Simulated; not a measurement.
# Ba₃MnSb₂O₉: which moments are parallel?

Ba₃MnSb₂O₉, monoclinic, space group C2/c (No. 15). Collinear spins, PBEsol+U. Arrows show the moments; their direction in space is only a way to draw them. Other atoms are drawn small. Thin lines mark a cell that repeats in the calculation.

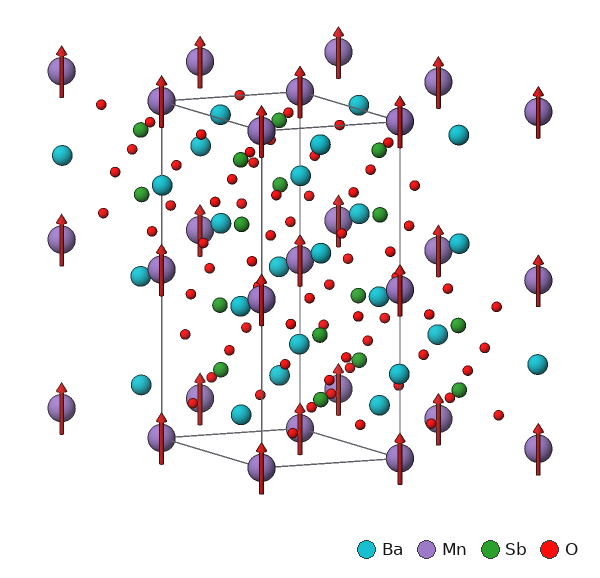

The Mn atoms carry 4.23 μB each, as the program attributes them to the atoms. All Mn moments point the same way: the order is ferromagnetic. One run doesn't tell whether another order has a lower energy.

Cost of the run (SCF, PBEsol+U, spin-polarised, Ba3MnSb2O9, 30 atoms, k-mesh 6×6×2, cutoff 420 eV): 4.6 s of wall time on 1 × NVIDIA GB200 (shared by up to 2 runs) with 32 threads of Arm Neoverse V2, shared host.
